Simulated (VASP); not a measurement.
# Band-edge properties of C, part 4 of 5

Aim: the gap of C, the masses at its band edges and their response to strain. The start is a cell from a database of measured crystal structures.

VASP 6.6.1, plane waves and PAW; the level of theory is named at each step.

So far, gap on the k-mesh (eV): step 2 (relaxation of the atoms) 4.13; step 5 (dielectric tensor, Born charges and zone-centre modes) 4.15; step 7 (strained cell, atoms relaxed, strain hydrostatic -0.5 %) 4.16.

## Step 8: Bands of the strained cell, strain hydrostatic -0.5 %

Level of this step: PBE; plane waves and PAW (C) (VASP).

The gap is read at the strained, relaxed geometry.

Contents of INCAR:

```
SYSTEM = C
PREC = Accurate
ENCUT = 520
EDIFF = 1E-06
NELM = 100
ISMEAR = 0
SIGMA = 0.02
LREAL = .FALSE.
ALGO = Normal
GGA = PE
NBANDS = 16
LORBIT = 11
LWAVE = .FALSE.
LCHARG = .FALSE.
KPAR = 4
ISIF = 2
```

Contents of POSCAR:

```
C
1.0
    0.0000000000      1.7744531500      1.7744531500
    1.7744531500      0.0000000000      1.7744531500
    1.7744531500      1.7744531500      0.0000000000
C
2
Direct
    0.5000000000      0.5000000000      0.5000000000
    0.7500000000      0.7500000000      0.7500000000
```

Contents of KPOINTS:

```
Automatic mesh
0
Gamma
14 14 14
0 0 0
```

Contents of KPOINTS_OPT:

```
Line mode
16
Line-mode
Reciprocal
  0.00000000   0.00000000   0.00000000 GAMMA
  0.50000000   0.00000000   0.50000000 X

  0.50000000   0.00000000   0.50000000 X
  0.50000000   0.25000000   0.75000000 W

  0.50000000   0.25000000   0.75000000 W
  0.37500000   0.37500000   0.75000000 K

  0.37500000   0.37500000   0.75000000 K
  0.00000000   0.00000000   0.00000000 GAMMA

  0.00000000   0.00000000   0.00000000 GAMMA
  0.50000000   0.50000000   0.50000000 L

  0.50000000   0.50000000   0.50000000 L
  0.62500000   0.25000000   0.62500000 U

  0.62500000   0.25000000   0.62500000 U
  0.50000000   0.25000000   0.75000000 W

  0.50000000   0.25000000   0.75000000 W
  0.50000000   0.50000000   0.50000000 L

  0.50000000   0.50000000   0.50000000 L
  0.37500000   0.37500000   0.75000000 K

  0.62500000   0.25000000   0.62500000 U
  0.50000000   0.00000000   0.50000000 X
```

Potentials, in the order of the species: C (PBE family, release 64).

Launch:

```
$ mpirun -np 4 vasp_std
```

What it wrote:

```text
[... set-up lines as in an earlier step ...]
 entering main loop
       N       E                     dE             d eps       ncg     rms          rms(c)
DAV:   1     0.420071422546E+01    0.42007E+01   -0.44901E+03  3480   0.484E+02
DAV:   2    -0.185433153072E+02   -0.22744E+02   -0.22026E+02  4424   0.114E+02
DAV:   3    -0.188470528772E+02   -0.30374E+00   -0.30361E+00  3736   0.998E+00
DAV:   4    -0.188472615012E+02   -0.20862E-03   -0.20862E-03  4472   0.332E-01
DAV:   5    -0.188472616662E+02   -0.16501E-06   -0.16499E-06  3752   0.791E-03    0.567E+00
DAV:   6    -0.183454911050E+02    0.50177E+00   -0.17801E-01  3704   0.249E+00    0.339E+00
DAV:   7    -0.181768690894E+02    0.16862E+00   -0.23248E-01  3928   0.284E+00    0.805E-01
DAV:   8    -0.181788010665E+02   -0.19320E-02   -0.91845E-03  3656   0.554E-01    0.689E-02
DAV:   9    -0.181788153298E+02   -0.14263E-04   -0.30133E-05  4432   0.337E-02    0.243E-02
DAV:  10    -0.181788409372E+02   -0.25607E-04   -0.16933E-05  3784   0.261E-02    0.399E-03
DAV:  11    -0.181788407893E+02    0.14791E-06   -0.11993E-07  3152   0.236E-03
   1 F= -.18178841E+02 E0= -.18178841E+02  d E =-.131090-104
 Start KPOINTS_OPT (optional k-point list driver)
k-point batch [1-104\160]
       N       E                     dE             ncg
DAV:   1     0.333487024704E+04   -0.32846E+05     3432
DAV:   2     0.943492634455E+03   -0.23914E+04     4384
DAV:   3     0.908231074786E+03   -0.35262E+02     3944
DAV:   4     0.908208401195E+03   -0.22674E-01     4432
DAV:   5     0.908208384203E+03   -0.16992E-04     3944
DAV:   6     0.908208384186E+03   -0.16775E-07     3504
k-point batch [105-160\160]
       N       E                     dE             ncg
DAV:   1     0.154684488129E+05   -0.22148E+05     1888
DAV:   2     0.141591177672E+05   -0.13093E+04     2416
DAV:   3     0.141430324583E+05   -0.16085E+02     2160
DAV:   4     0.141430232212E+05   -0.92371E-02     2424
DAV:   5     0.141430232153E+05   -0.58317E-05     2200
DAV:   6     0.141430232153E+05   -0.40509E-08     1944
```

Run time: 17 s. Hardware: 4 MPI ranks of AMD EPYC 7R43, shared host; peak memory 0.44 GiB.

OUTCAR, selected parts (step 8):

```text
   NELECT =       8.0000    total number of electrons

 E-fermi :  10.2522

 k-point     1 :       0.0000    0.0000    0.0000
  band No.  band energies     occupation
      1     -11.7318      2.00000
      2       9.9488      2.00000
      3       9.9488      2.00000
      4       9.9488      2.00000
      5      15.5801      0.00000
      6      15.5801      0.00000
      7      15.5801      0.00000
      8      23.6272      0.00000
      9      29.4362      0.00000
    ...

  Total        0.6496771      0.6496771      0.6496771      0.0000000      0.0000000     -0.0000000
  in kB       93.1503574     93.1503574     93.1503574      0.0000000      0.0000000     -0.0000000
  external PRESSURE =      93.1503574 kB  Pullay stress =       0.0000000 kB

 POSITION                                       TOTAL-FORCE (eV/Angst)
 -----------------------------------------------------------------------------------
      1.77445      1.77445      1.77445        -0.000000     -0.000000     -0.000000
      2.66168      2.66168      2.66168         0.000000      0.000000      0.000000
 -----------------------------------------------------------------------------------
    total drift:                                0.000000     -0.000000      0.000000

  FREE ENERGIE OF THE ION-ELECTRON SYSTEM (eV)
  ---------------------------------------------------
  free  energy   TOTEN  =       -18.1788407893 eV

  energy  without entropy=      -18.1788407893  energy(sigma->0) =      -18.17884079

[... 10 parts as in an earlier step ...]

[... 7 further parts left out ...]
```

Numbers from this step:

| Quantity | Value |
| --- | --- |
| bands | 16 |
| Fermi energy | 10.25 eV |
| pressure | 9.315 GPa |
| least gap on mesh and path | 4.162 eV |
| least direct gap on mesh and path | 5.631 eV |
| conduction bottom at k | 0.3667, 0, 0.3667 |

Electronic bands along the path, in eV, zero at the valence-band top; v1 is the highest filled band, c1 the lowest empty one:

| point | v3 | v2 | v1 | c1 | c2 | c3 |
| --- | --- | --- | --- | --- | --- | --- |
| Γ | 0.00 | 0.00 | 0.00 | 5.63 | 5.63 | 5.63 |
| X | -12.87 | -6.39 | -6.39 | 4.79 | 4.79 | 17.04 |
| W | -12.05 | -8.45 | -8.45 | 10.69 | 10.69 | 12.51 |
| K | -11.83 | -9.46 | -5.44 | 5.72 | 10.86 | 14.54 |
| Γ | 0.00 | 0.00 | 0.00 | 5.63 | 5.63 | 5.63 |
| L | -13.54 | -2.84 | -2.84 | 8.52 | 8.52 | 9.05 |
| U | -11.83 | -9.46 | -5.44 | 5.72 | 10.86 | 14.54 |
| W | -12.05 | -8.45 | -8.45 | 10.69 | 10.69 | 12.51 |
| L | -13.54 | -2.84 | -2.84 | 8.52 | 8.52 | 9.05 |
| K | -11.83 | -9.46 | -5.44 | 5.72 | 10.86 | 14.54 |
| jump to U | -11.83 | -9.46 | -5.44 | 5.72 | 10.86 | 14.54 |
| X | -12.87 | -6.39 | -6.39 | 4.79 | 4.79 | 17.04 |

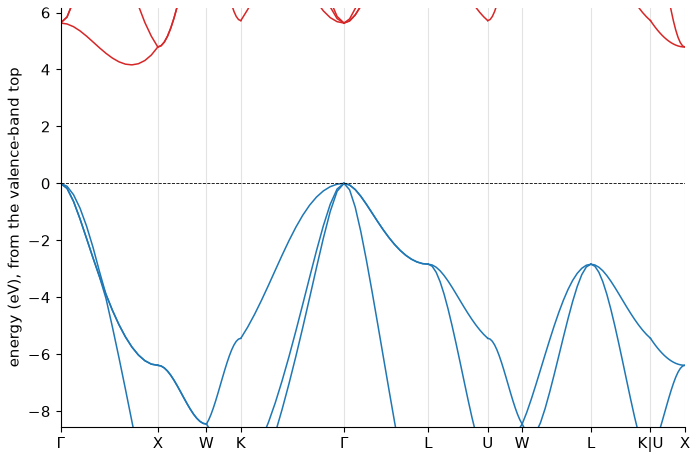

Electronic bands along the path; lines of filled and empty bands in two colours.

The path shows an indirect gap of 4.16 eV (valence top at Γ, conduction bottom between Γ and X). The least direct gap is 5.63 eV.

## Step 9: Strained cell, atoms relaxed, strain hydrostatic 0.5 %

INCAR, as its differences from that of step 8:

```diff
@@ -10,3 +10,3 @@
 GGA = PE
-NBANDS = 16
+NBANDS = 10
 LORBIT = 11
@@ -15,2 +15,5 @@
 KPAR = 4
+IBRION = 2
+NSW = 30
 ISIF = 2
+EDIFFG = -0.003
```

Contents of POSCAR:

```
C
1.0
    0.0000000000      1.7922868500      1.7922868500
    1.7922868500      0.0000000000      1.7922868500
    1.7922868500      1.7922868500      0.0000000000
C
2
Direct
    0.5000000000      0.5000000000      0.5000000000
    0.7500000000      0.7500000000      0.7500000000
```

KPOINTS is that of step 8.

Launch:

```
$ mpirun -np 4 vasp_std
```

What it wrote:

```text
[... set-up lines as in an earlier step ...]
 entering main loop
       N       E                     dE             d eps       ncg     rms          rms(c)
DAV:   1    -0.167159232980E+00   -0.16716E+00   -0.48831E+03  2242   0.765E+02
DAV:   2    -0.184916552566E+02   -0.18324E+02   -0.17911E+02  2714   0.128E+02
DAV:   3    -0.187942425171E+02   -0.30259E+00   -0.30203E+00  2436   0.131E+01
DAV:   4    -0.187948120693E+02   -0.56955E-03   -0.56953E-03  2222   0.678E-01
[...]
DAV:   9    -0.181846140234E+02   -0.36500E-04   -0.65776E-05  2550   0.691E-02    0.236E-02
DAV:  10    -0.181846339165E+02   -0.19893E-04   -0.15949E-05  2170   0.382E-02    0.502E-03
DAV:  11    -0.181846339548E+02   -0.38291E-07   -0.19964E-07  1850   0.444E-03
   1 F= -.18184634E+02 E0= -.18184634E+02  d E =-.181846E+02
[...]
reached required accuracy - stopping structural energy minimisation
```

It took 6.8 s on 4 MPI ranks; peak memory 0.37 GiB.

OUTCAR, selected parts (step 9):

```text
  Total       -0.2873600     -0.2873600     -0.2873600      0.0000000     -0.0000000      0.0000000
  in kB      -39.9838210    -39.9838210    -39.9838210      0.0000000     -0.0000000      0.0000000
  external PRESSURE =     -39.9838210 kB  Pullay stress =       0.0000000 kB

 POSITION                                       TOTAL-FORCE (eV/Angst)
 -----------------------------------------------------------------------------------
      1.79229      1.79229      1.79229         0.000000      0.000000      0.000000
      2.68843      2.68843      2.68843        -0.000000     -0.000000     -0.000000
 -----------------------------------------------------------------------------------
    total drift:                                0.000000     -0.000000      0.000000

  FREE ENERGIE OF THE ION-ELECTRON SYSTEM (eV)
  ---------------------------------------------------
  free  energy   TOTEN  =       -18.1846339548 eV

  energy  without entropy=      -18.1846339548  energy(sigma->0) =      -18.18463395

[... 2 parts as in an earlier step ...]

[... 2 further parts left out ...]
[key lines of the parts left out:]
E-fermi :   9.6375
```

The forces vanish from the start, and no atom moves.

## Step 10: Bands of the strained cell, strain hydrostatic 0.5 %

INCAR, as its differences from that of step 9:

```diff
@@ -10,3 +10,3 @@
 GGA = PE
-NBANDS = 10
+NBANDS = 16
 LORBIT = 11
@@ -15,5 +15,2 @@
 KPAR = 4
-IBRION = 2
-NSW = 30
 ISIF = 2
-EDIFFG = -0.003
```

POSCAR is that of step 9.

KPOINTS is that of step 9.

KPOINTS_OPT is that of step 8.

Launch:

```
$ mpirun -np 4 vasp_std
```

What it wrote:

```text
[... set-up lines as in an earlier step ...]
 entering main loop
       N       E                     dE             d eps       ncg     rms          rms(c)
DAV:   1     0.379913903153E+01    0.37991E+01   -0.43949E+03  3416   0.482E+02
DAV:   2    -0.184749526156E+02   -0.22274E+02   -0.21444E+02  4488   0.111E+02
DAV:   3    -0.187945815697E+02   -0.31963E+00   -0.31950E+00  3736   0.101E+01
DAV:   4    -0.187948126358E+02   -0.23107E-03   -0.23106E-03  4464   0.346E-01
[...]
DAV:   9    -0.181846088669E+02   -0.16969E-04   -0.30653E-05  4432   0.339E-02    0.233E-02
DAV:  10    -0.181846340663E+02   -0.25199E-04   -0.16884E-05  3808   0.258E-02    0.413E-03
DAV:  11    -0.181846339104E+02    0.15589E-06   -0.14238E-07  3224   0.254E-03
   1 F= -.18184634E+02 E0= -.18184634E+02  d E =-.518605-104
 Start KPOINTS_OPT (optional k-point list driver)
k-point batch [1-104\160]
       N       E                     dE             ncg
DAV:   1     0.306831304718E+04   -0.32103E+05     3424
DAV:   2     0.732121120649E+03   -0.23362E+04     4448
DAV:   3     0.696817928256E+03   -0.35303E+02     3856
DAV:   4     0.696792771788E+03   -0.25156E-01     4400
DAV:   5     0.696792751954E+03   -0.19833E-04     3936
DAV:   6     0.696792751934E+03   -0.20333E-07     3528
k-point batch [105-160\160]
       N       E                     dE             ncg
DAV:   1     0.160208997541E+05   -0.23897E+05     1808
DAV:   2     0.147006879366E+05   -0.13202E+04     2400
DAV:   3     0.146832562337E+05   -0.17432E+02     2232
DAV:   4     0.146832451991E+05   -0.11035E-01     2336
DAV:   5     0.146832451914E+05   -0.76933E-05     2232
DAV:   6     0.146832451914E+05   -0.71377E-08     1880
```

Wall time 18 s (4 MPI ranks); peak memory 0.42 GiB; 67 s of CPU time.

From OUTCAR (step 10):

```text
  Total       -0.2869469     -0.2869469     -0.2869469     -0.0000000      0.0000000     -0.0000000
  in kB      -39.9263420    -39.9263420    -39.9263420     -0.0000000      0.0000000     -0.0000000
  external PRESSURE =     -39.9263420 kB  Pullay stress =       0.0000000 kB

 POSITION                                       TOTAL-FORCE (eV/Angst)
 -----------------------------------------------------------------------------------
      1.79229      1.79229      1.79229        -0.000000     -0.000000     -0.000000
      2.68843      2.68843      2.68843         0.000000      0.000000      0.000000
 -----------------------------------------------------------------------------------
    total drift:                                0.000000     -0.000000      0.000000

  FREE ENERGIE OF THE ION-ELECTRON SYSTEM (eV)
  ---------------------------------------------------
  free  energy   TOTEN  =       -18.1846339104 eV

  energy  without entropy=      -18.1846339104  energy(sigma->0) =      -18.18463391

[... 2 parts as in an earlier step ...]

[... 1 further part left out ...]
[key lines of the parts left out:]
E-fermi :   9.8171
```

The electronic bands at the labelled points (eV, zero at the valence-band top; v1 is the highest filled band, c1 the lowest empty one):

| point | v3 | v2 | v1 | c1 | c2 | c3 | c4 |
| --- | --- | --- | --- | --- | --- | --- | --- |
| Γ | 0.00 | 0.00 | 0.00 | 5.55 | 5.55 | 5.55 | 12.99 |
| X | -12.66 | -6.21 | -6.21 | 4.73 | 4.73 | 16.58 | 16.58 |
| W | -11.89 | -8.19 | -8.19 | 10.55 | 10.55 | 12.13 | 12.13 |
| K | -11.63 | -9.17 | -5.29 | 5.64 | 10.63 | 14.19 | 15.40 |
| Γ | 0.00 | 0.00 | 0.00 | 5.55 | 5.55 | 5.55 | 12.99 |
| L | -13.21 | -2.76 | -2.76 | 8.40 | 8.40 | 8.65 | 15.56 |
| U | -11.63 | -9.17 | -5.29 | 5.64 | 10.63 | 14.19 | 15.40 |
| W | -11.89 | -8.19 | -8.19 | 10.55 | 10.55 | 12.13 | 12.13 |
| L | -13.21 | -2.76 | -2.76 | 8.40 | 8.40 | 8.65 | 15.56 |
| K | -11.63 | -9.17 | -5.29 | 5.64 | 10.63 | 14.19 | 15.40 |
| jump to U | -11.63 | -9.17 | -5.29 | 5.64 | 10.63 | 14.19 | 15.40 |
| X | -12.66 | -6.21 | -6.21 | 4.73 | 4.73 | 16.58 | 16.58 |

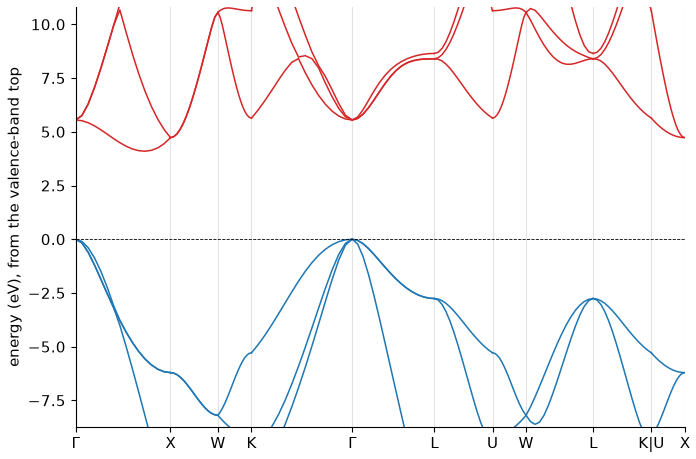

Electronic bands along the path; lines of filled and empty bands in two colours.

The path shows an indirect gap of 4.10 eV (valence top at Γ, conduction bottom between Γ and X). The least direct gap is 5.55 eV.

## Step 11: Strained cell, atoms relaxed, strain along x -0.5 %

INCAR, as its differences from that of step 10:

```diff
@@ -10,3 +10,3 @@
 GGA = PE
-NBANDS = 16
+NBANDS = 10
 LORBIT = 11
@@ -15,2 +15,5 @@
 KPAR = 4
+IBRION = 2
+NSW = 30
 ISIF = 2
+EDIFFG = -0.003
```

Contents of POSCAR:

```
C
1.0
    0.0000000000      1.7833700000      1.7833700000
    1.7744531500      0.0000000000      1.7833700000
    1.7744531500      1.7833700000      0.0000000000
C
2
Direct
    0.5000000000      0.5000000000      0.5000000000
    0.7500000000      0.7500000000      0.7500000000
```

KPOINTS is that of step 10.

Launch:

```
$ mpirun -np 4 vasp_std
```

What it wrote:

```text
[... set-up lines as in an earlier step ...]
 entering main loop
       N       E                     dE             d eps       ncg     rms          rms(c)
DAV:   1     0.797037661046E+00    0.79704E+00   -0.48998E+03  5128   0.766E+02
DAV:   2    -0.184876696692E+02   -0.19285E+02   -0.18731E+02  6884   0.128E+02
DAV:   3    -0.188312570952E+02   -0.34359E+00   -0.34238E+00  5736   0.136E+01
DAV:   4    -0.188319465660E+02   -0.68947E-03   -0.68944E-03  5324   0.708E-01
[...]
DAV:   9    -0.181833436946E+02   -0.34394E-04   -0.65822E-05  5912   0.692E-02    0.239E-02
DAV:  10    -0.181833636703E+02   -0.19976E-04   -0.15588E-05  5110   0.380E-02    0.509E-03
DAV:  11    -0.181833637159E+02   -0.45607E-07   -0.19782E-07  4234   0.445E-03
   1 F= -.18183364E+02 E0= -.18183364E+02  d E =-.181834E+02
[...]
reached required accuracy - stopping structural energy minimisation
```

It took 10 s on 4 MPI ranks; peak memory 0.42 GiB.

Parts of OUTCAR (step 11):

```text
  Total        0.5501181      0.2215695      0.2215695      0.0000000      0.0000000      0.0000000
  in kB       78.0888573     31.4516334     31.4516334      0.0000000      0.0000000      0.0000000
  external PRESSURE =      46.9973747 kB  Pullay stress =       0.0000000 kB

 POSITION                                       TOTAL-FORCE (eV/Angst)
 -----------------------------------------------------------------------------------
      1.77445      1.78337      1.78337         0.000000     -0.000000     -0.000000
      2.66168      2.67505      2.67505        -0.000000      0.000000      0.000000
 -----------------------------------------------------------------------------------
    total drift:                                0.000000     -0.000000      0.000000

  FREE ENERGIE OF THE ION-ELECTRON SYSTEM (eV)
  ---------------------------------------------------
  free  energy   TOTEN  =       -18.1833637159 eV

  energy  without entropy=      -18.1833637159  energy(sigma->0) =      -18.18336372

[... 1 part as in an earlier step ...]

[... 3 further parts left out ...]
[key lines of the parts left out:]
E-fermi :   9.9825
```

The run keeps the 16 symmetry operations of its start, so it cannot find a distortion of lower symmetry.

The forces vanish from the start, and no atom moves.

## Step 12: Bands of the strained cell, strain along x -0.5 %

INCAR, as its differences from that of step 11:

```diff
@@ -10,3 +10,3 @@
 GGA = PE
-NBANDS = 10
+NBANDS = 16
 LORBIT = 11
@@ -15,5 +15,2 @@
 KPAR = 4
-IBRION = 2
-NSW = 30
 ISIF = 2
-EDIFFG = -0.003
```

POSCAR is that of step 11.

KPOINTS is that of step 11.

Contents of KPOINTS_OPT:

```
Line mode
16
Line-mode
Reciprocal
  0.00000000   0.00000000   0.00000000 GAMMA
  0.50000000   0.00000000   0.50000000 X

  0.50000000   0.00000000   0.50000000 X
  0.75251888   0.25251888   0.50000000 Y

  0.75251888   0.25251888   0.50000000 Y
  0.75251888   0.37625944   0.37625944 S

  0.75251888   0.37625944   0.37625944 S
  0.00000000   0.00000000   0.00000000 GAMMA

  0.00000000   0.00000000   0.00000000 GAMMA
  0.00000000  -0.50000000  -0.50000000 Z

  0.00000000  -0.50000000  -0.50000000 Z
  0.24748112  -0.37625944  -0.37625944 S1

  0.24748112  -0.37625944  -0.37625944 S1
  0.50000000   0.00000000   0.00000000 N

  0.50000000   0.00000000   0.00000000 N
  0.50000000  -0.25000000   0.25000000 P

  0.50000000  -0.25000000   0.25000000 P
  0.24748112  -0.50000000  -0.25251888 Y1

  0.24748112  -0.50000000  -0.25251888 Y1
  0.00000000  -0.50000000  -0.50000000 Z

  0.50000000   0.00000000   0.50000000 X
  0.50000000  -0.25000000   0.25000000 P
```

Launch:

```
$ mpirun -np 4 vasp_std
```

What it wrote:

```text
[... set-up lines as in an earlier step ...]
 entering main loop
       N       E                     dE             d eps       ncg     rms          rms(c)
DAV:   1     0.395439350057E+01    0.39544E+01   -0.43781E+03  8048   0.478E+02
DAV:   2    -0.185328807808E+02   -0.22487E+02   -0.21765E+02 10432   0.113E+02
DAV:   3    -0.188317333274E+02   -0.29885E+00   -0.29874E+00  8832   0.989E+00
DAV:   4    -0.188319472397E+02   -0.21391E-03   -0.21391E-03 10400   0.334E-01
[...]
DAV:   9    -0.181833382813E+02   -0.15241E-04   -0.30223E-05 10408   0.337E-02    0.239E-02
DAV:  10    -0.181833638233E+02   -0.25542E-04   -0.16947E-05  9040   0.260E-02    0.403E-03
DAV:  11    -0.181833636704E+02    0.15292E-06   -0.12685E-07  7568   0.242E-03
   1 F= -.18183364E+02 E0= -.18183364E+02  d E =-.645286E-52
 Start KPOINTS_OPT (optional k-point list driver)
k-point batch [1-176\176]
       N       E                     dE             ncg
DAV:   1     0.530982343860E+04   -0.66620E+05     5768
DAV:   2     0.126945617028E+04   -0.40404E+04     7424
DAV:   3     0.121379052839E+04   -0.55666E+02     6992
DAV:   4     0.121375506388E+04   -0.35465E-01     7176
DAV:   5     0.121375503853E+04   -0.25346E-04     7072
DAV:   6     0.121375503851E+04   -0.23374E-07     5600
```

It took 19 s on 4 MPI ranks; peak memory 0.51 GiB.

Parts of OUTCAR (step 12):

```text
  Total        0.5504978      0.2219462      0.2219462      0.0000000      0.0000000      0.0000000
  in kB       78.1427518     31.5050965     31.5050965      0.0000000      0.0000000      0.0000000
  external PRESSURE =      47.0509816 kB  Pullay stress =       0.0000000 kB

 POSITION                                       TOTAL-FORCE (eV/Angst)
 -----------------------------------------------------------------------------------
      1.77445      1.78337      1.78337         0.000000      0.000000      0.000000
      2.66168      2.67505      2.67505         0.000000     -0.000000     -0.000000
 -----------------------------------------------------------------------------------
    total drift:                                0.000000     -0.000000      0.000000

  FREE ENERGIE OF THE ION-ELECTRON SYSTEM (eV)
  ---------------------------------------------------
  free  energy   TOTEN  =       -18.1833636704 eV

  energy  without entropy=      -18.1833636704  energy(sigma->0) =      -18.18336367

[... 1 part as in an earlier step ...]

[... 2 further parts left out ...]
[key lines of the parts left out:]
E-fermi :  10.0607
```

The run ends at a pressure of 4.71 GPa.

(Continued in part 5 of 5.)

[Lines on the potential files, build, host, timing and source positions are cut from VASP's logs without a mark.]

[Logs are printed without paths, hosts, clocks, repeated set-up lines and the standing remarks that a program may print on its own settings, such as how far it seeks lower states.]

[Hosts, paths, dates, database ids (printed as entryN), source tags and the programs' standing remarks are cut or masked in the printed files.]

[In band tables of VASP the shares of atoms and orbitals are scaled to a sum of 1 inside the atoms' spheres.]
